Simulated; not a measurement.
# Lattice vibrations of Na along high-symmetry lines

Sodium (Na), cubic, space group Im3̄m (No. 229), with a = 4.170 Å. The phonons were computed with PBEsol from force constants that density-functional perturbation theory gave on 4 × 4 × 4 wavevectors (a plane-wave cutoff of 420 eV and 16 × 16 × 16 k-points), at the computed lattice constants. The density of states is smoothed a little.

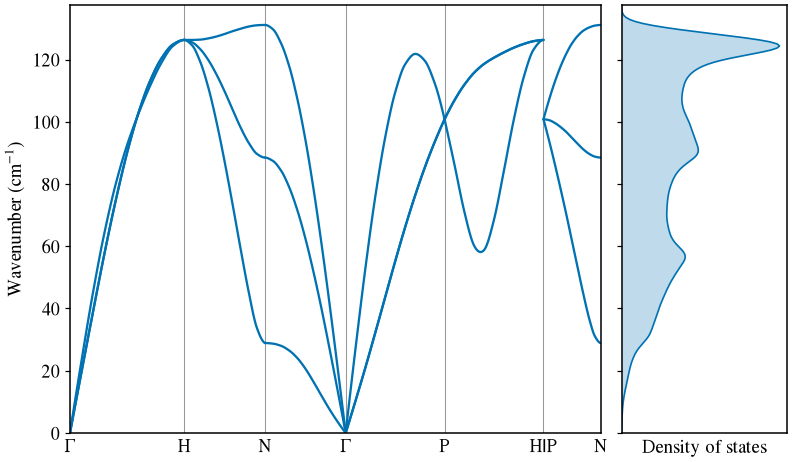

Along Γ–P, for example, the two lowest branches coincide: they are the transverse acoustic pair, which reaches 101 cm⁻¹ at P. With these modes the heat capacity at 300 K is 98 % of the Dulong–Petit value. The zero-point energy comes to 16.3 meV per atom.

| point | frequencies (cm⁻¹) |
| --- | --- |
| Γ | 0.0 (3×) |
| H | 126 (3×) |
| N | 28.9, 88.5, 131 |
| P | 101 (3×) |

Cost of the run (DFPT phonons, PBEsol, Na, 1 atom, k-mesh 16×16×16, cutoff 420 eV, q-mesh 4×4×4): 72 s of wall time on 4 threads of Arm Neoverse V2, shared host.
